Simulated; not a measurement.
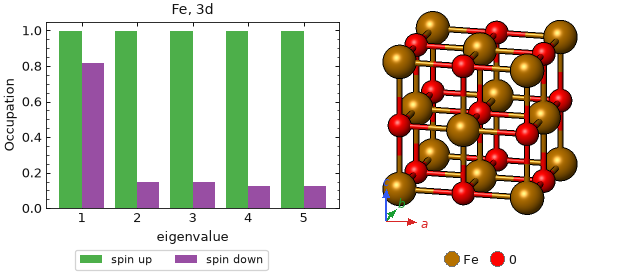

Eigenvalues of the local occupation matrix of the d shell (Löwdin-orthogonalised atomic projectors). The structure is drawn too.

System: FeO, space group Fm-3m (No. 225), 2 atoms in the cell, FeO type.

DFT LDA+U, scalar-relativistic, plane waves, PAW, Ueff = 2 eV on Fe d, spin-polarised, 12×12×12 k mesh.

What configuration do these occupations show?

Answer. Counting eigenvalues over 0.6 as filled, Fe has 6 filled d states (d⁶), 5 up and 1 down, high spin; the eigenvalues sum to 6.3. The small eigenvalues come from mixing with neighbours' orbitals.

The cell is at −10 GPa in this functional. Open shells can settle in several states, and this one need not be the lowest.

Cost: the run behind this (2 atoms in its input, 2 SCF iterations) took 18 s on 4 threads of Intel Xeon at 2.5 GHz (Skylake/Cascade Lake), with a peak memory of 0.54 GiB. The host was shared, and the program was a development build.
